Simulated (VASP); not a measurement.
# Match the bands to the compounds

RbCl and RbBr in one structure type (Fm3̄m), both from an r²SCAN calculation with spin–orbit coupling by VASP. They differ in one element alone, Cl and Br, which stand in one column of the periodic table. Each panel has its zero at its own valence-band top.

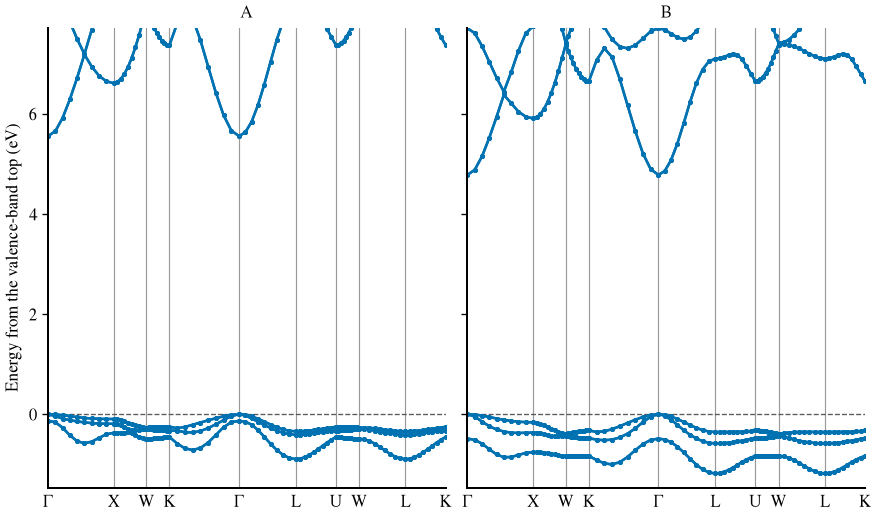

**Which panel shows which compound? The gap falls down the column in these runs.**

A is RbCl and B is RbBr.

```
compound  a (Å)  gap on the path (eV)    kind  valence top  conduction bottom
    RbCl   6.58                  5.56  direct            Γ                  Γ
    RbBr   6.88                  4.78  direct            Γ                  Γ
```

Both gaps are direct on this path. Spin–orbit coupling is included.

What the underlying runs cost (VASP, SCF and bands, r2SCAN, spin-orbit, 2 atoms, k-mesh 6×6×6, cutoff 350 eV), all on 4 MPI ranks of Intel Xeon 6975P-C (Granite Rapids), shared host:

| formula | wall time |
| --- | --- |
| RbCl | 1.9 min |
| RbBr | 2.6 min |
